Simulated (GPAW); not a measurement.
**Energy mapping worked by hand: FeGe**

Can a spin model with two couplings foretell the energy of a further order of FeGe?

Method: PBE; plane waves with GPAW's PAW setups, scalar-relativistic, in GPAW 26.7.0.

### Step 1. Starting point

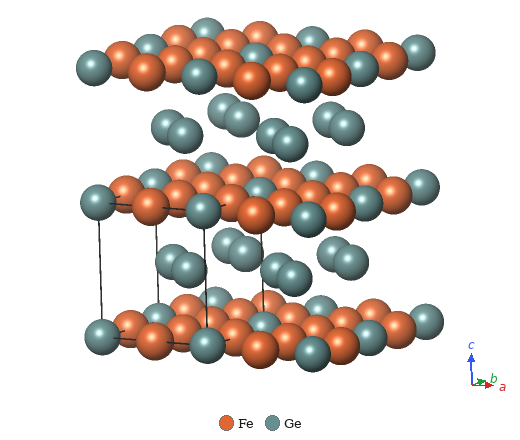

The cell as given, slightly off an axis (iron orange, germanium teal). 2×2×2 cells are drawn. Some periodic images of atoms are drawn too.

Coordinates:

```cif
data_structure
_symmetry_space_group_name_H-M 'P 1'
_symmetry_Int_Tables_number 1
_cell_length_a 4.9976
_cell_length_b 4.9976
_cell_length_c 4.1158
_cell_angle_alpha 90.000
_cell_angle_beta 90.000
_cell_angle_gamma 120.000
_cell_volume 89.02
loop_
_atom_site_label
_atom_site_type_symbol
_atom_site_fract_x
_atom_site_fract_y
_atom_site_fract_z
_atom_site_occupancy
Fe1 Fe 0.50000 0.00000 0.00000 1
Fe2 Fe 0.50000 0.50000 0.00000 1
Fe3 Fe 0.00000 0.50000 0.00000 1
Ge4 Ge 0.00000 0.00000 0.00000 1
Ge5 Ge 0.33333 0.66667 0.50000 1
Ge6 Ge 0.66667 0.33333 0.50000 1
```

The cell comes from a database of computed structures and need not be the stable phase.

### Step 2. The parallel order

All energies count from this run.

order1.py reads:

```python
import json
import numpy as np
from ase import Atoms
from ase.parallel import paropen, parprint
from gpaw import GPAW

atoms = Atoms(['Fe', 'Fe', 'Fe', 'Ge', 'Ge', 'Ge'],
    cell=[[4.99760234, 0.0, 0.0],
         [-2.49880117, 4.32805058, 0.0],
         [0.0, 0.0, 4.11576135]],
    scaled_positions=[[0.5, 0.0, 0.0],
         [0.5, 0.5, 0.0],
         [0.0, 0.5, 0.0],
         [0.0, 0.0, 0.0],
         [0.33333333, 0.66666667, 0.5],
         [0.66666667, 0.33333333, 0.5]],
    pbc=True,
    magmoms=[2.8, 2.8, 2.8, 0.0, 0.0, 0.0])
atoms.calc = GPAW(mode={'name': 'pw', 'ecut': 550},
    xc='PBE',
    kpts={'size': (8, 8, 8), 'gamma': True},
    occupations={'name': 'fermi-dirac', 'width': 0.05},
    convergence={'density': 1e-05, 'energy': 1e-05},
    maxiter=200,
    symmetry={'tolerance': 1e-4},
    txt='order1.txt')
e = atoms.get_potential_energy(force_consistent=True)
res = {'free_energy': e, 'energy_sigma0': atoms.get_potential_energy(), 'fermi_energy': atoms.calc.get_fermi_level()}
res['moments'] = atoms.get_magnetic_moments().tolist()
res['total'] = atoms.get_magnetic_moment()
parprint('site moments (muB):', np.round(res['moments'], 3))
parprint(f"total moment: {res['total']:.3f} muB")
parprint(f'free energy: {e:.6f} eV')
atoms.calc.write('order1.gpw')
with paropen('results.json', 'w') as f:
    json.dump(res, f)
```

The run is started by

```
$ OMP_NUM_THREADS=1 mpirun -n 4 gpaw python order1.py > order1.log
```

Log:

```text
site moments (muB): [ 1.46   1.46   1.46  -0.051 -0.035 -0.035]
total moment: 4.140 muB
free energy: -41.349879 eV

--- order1.txt ---
Input parameters:
  mode=PW(ecut=550),
  convergence={'density': 1e-05, 'energy': 1e-05},
  kpts=MonkhorstPack(size=(8, 8, 8), gamma=True),
  maxiter=200,
  occupations=Occupations(name='fermi-dirac', width=0.05),
  symmetry=Symmetry(tolerance=0.0001),
  xc=XC(name='PBE')

[...]
|         12 |         6.352 |     1.000 |         7.721 |     1.000 |
[...]
|         22 |        10.382 |     0.000 |        11.308 |     0.000 |
|         23 |        11.853 |     0.000 |        11.745 |     0.000 |
|         24 |        12.197 |     0.000 |        12.703 |     0.000 |
|        ... |               |           |               |           |
|         30 |        15.963 |     0.000 |        16.114 |     0.000 |

No gap
No difference between direct/indirect transitions

[key lines of the parts left out:]
Free energy:     -41.349879
Converged in 16 steps
dipole moment: (-14.227952, -24.643535, -43.482868)  # |e|*Ang
Fermi level: 9.170
```

Run time: 70 s. Hardware: 4 MPI ranks of Arm Neoverse V1, shared host; peak memory 0.94 GiB; 4.6 min of CPU time.

Spin moment in the augmentation sphere by atom:

| atom | spin moment in the augmentation sphere (μB) |
| --- | --- |
| Fe1 | 1.46 |
| Fe2 | 1.46 |
| Fe3 | 1.46 |
| Ge4 | -0.05 |
| Ge5 | -0.04 |
| Ge6 | -0.04 |

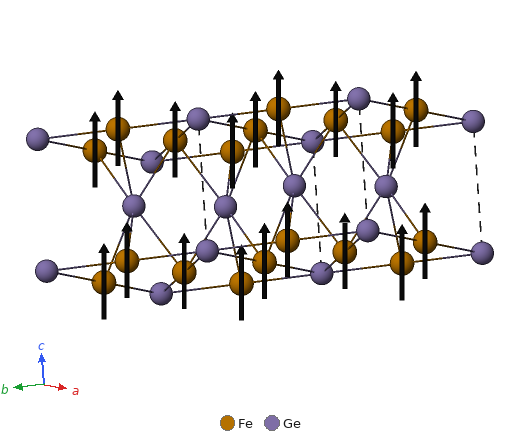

Spin moment in the augmentation sphere as arrows, the longest 1.46 μB. Up and down stand for the sign. Arrows give size and sign along the axis of quantisation, drawn up and down the page. 1×2×1 cells are drawn. Some periodic images of atoms are drawn too.

This step gave:

```yaml
magnetization: 4.140 μB
final_state: ferromagnetic
```

After 16 cycles the largest moment stands at 1.46 μB.

### Step 3. The orders used for the fit

The other orders were run with the same settings, on meshes that hold the same points. Free energies (smearing 0.05 eV, its entropy term included) are divided by the number of Fe atoms; q is in fractions of the reciprocal vectors of the first run's cell.

| order | atoms | mesh | free energy (eV) | eV per Fe | largest moment (μB) |
| --- | --- | --- | --- | --- | --- |
| F +++ | 6 | 8×8×8 | -41.3499 | -13.7833 | 1.46 |
| AF q=(0,0,1/2) +-+-+- | 12 | 8×8×4 | -82.7851 | -13.7975 | 1.55 |
| AF q=(0,1/2,1/2) +-+--+ | 12 | 8×4×8 | -81.9521 | -13.6587 | 1.70 |

### Step 4. Counting neighbours

With E = −Σ J e_i·e_j over ordered pairs of unit vectors, turning a neighbour from parallel to opposed costs 2J a Fe atom. So an order lies 2 Σ n J over the parallel one, n being the opposed neighbours in each shell, averaged over the atoms.

| shell | distance (Å) | neighbours | opposed in AF q=(0,0,1/2) +-+-+- | opposed in AF q=(0,1/2,1/2) +-+--+ | opposed in AF q=(0,1/2,0) +-+-+- |
| --- | --- | --- | --- | --- | --- |
| J1 | 2.50 | 4 | 0 | 2.67 | 1.33 |
| J2 | 4.12 | 2 | 2 | 2 | 0 |
| J3 | 4.33 | 4 | 0 | 1.33 | 2.67 |

Only J1 and J2 are kept.

### Step 5. Solving

```
2 × 2 × J2 = -14.22 meV    (AF q=(0,0,1/2) +-+-+-)
2 × 2.67 × J1 + 2 × 2 × J2 = +124.61 meV    (AF q=(0,1/2,1/2) +-+--+)
J1 = +26.03 meV
J2 = -3.56 meV
```

### Step 6. The test

The couplings now give the orders that were left out:

```
2 × 1.33 × (+26.03) = +69.41 meV    (AF q=(0,1/2,0) +-+-+-)
```

The runs themselves:

| order | atoms | mesh | free energy (eV) | eV per Fe | largest moment (μB) | over the parallel order (meV) | foretold (meV) |
| --- | --- | --- | --- | --- | --- | --- | --- |
| AF q=(0,1/2,0) +-+-+- | 12 | 8×4×8 | -82.2566 | -13.7094 | 1.54 | +73.85 | +69.41 |

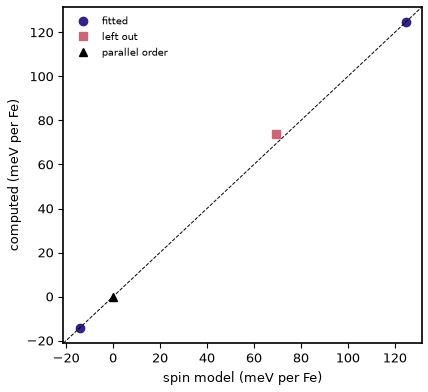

Computed energies of the orders against the model; the dashed line marks agreement.

### Step 7. Results

| Item | Value |
| --- | --- |
| J1 (Fe–Fe at 2.50 Å) | 26.0 meV |
| J2 (Fe–Fe at 4.12 Å) | -3.56 meV |
| largest miss on the orders left out | 4.4 meV |

The model misses the order left out by 4.4 meV, 3.2 % of the span of the orders, so it holds on this test. The first dropped shell that the test feels is J3 at 4.33 Å. The site moments spread by 14 % over the orders, so moments are not rigid and part of the miss lies outside a spin model. In a metal couplings reach far, and the mesh was not tested. The couplings are effective ones: further shells with opposed neighbours are folded into them or show in the miss. No mean-field temperature is given: it needs a model that holds, an unfrustrated order and couplings in all three dimensions. 1 further start of the session is not used here: unfinished, off the typed pattern, on another mesh, or unable to test the next shell.

[Logs and program files are shortened in this print: banners, set-up blocks, solver, clock and traceback lines can be left out without a mark of their own.]

[Logs are printed without paths, hosts, clocks, repeated set-up lines and the standing remarks that a program may print on its own settings, such as how far it seeks lower states.]

[Hosts, paths, dates, database ids (printed as entryN), source tags and the programs' standing remarks are cut or masked in the printed files.]

[Where a cell is said to come from a database of computed structures, the database is the Materials Project.]
